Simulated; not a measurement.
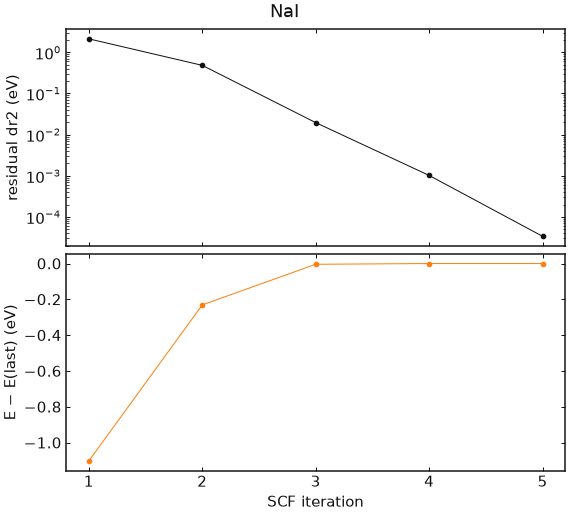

The plot shows the SCF iterations of a calculation: density residual dr2, Harris–Foulkes energy less its last value.

NaI (2 atoms in the cell), run with an electronic-structure code.

```
crystal:
  lattice:
    - [0.0, 3.2364007687, 3.2364007687]
    - [3.2364007687, 0.0, 3.2364007687]
    - [3.2364007687, 3.2364007687, 0.0]
  atoms:
    - { symbol: Na, position: [0.0, 0.0, 0.0] }
    - { symbol: I, position: [0.5, 0.5, 0.5] }
  symmetry: { detect: false }
basis:
  ecutwfc: "33.1 Ry"
  ecutrho_ratio: 4
kpoints:
  mp_grid: { grid: [8, 8, 8] }
hamiltonian:
  xc: pbesol
scf:
  occupations: { method: gaussian, width: 0.05 }
output:
  forces: true
  stress: true
magnetization:
  noncollinear: true
  spin_orbit: true
```

Launched with:
```bash
dft run input.yaml --threads 4 --pin off --max-ram 9216MiB --backend cpu --events-out ev --progress --plain --runs-dir out
```

> How did this run end?

It was still iterating, at step 5, when the time limit ended it. The residual is still falling at the last step (down to 3 × 10⁻⁵).

Cost: the run behind this (2 atoms in its input) was stopped at its time limit after 62 s of wall time on 4 threads of Arm Neoverse N1, with a peak memory of 2.1 GiB. The host was shared with other jobs. The program was a development build.
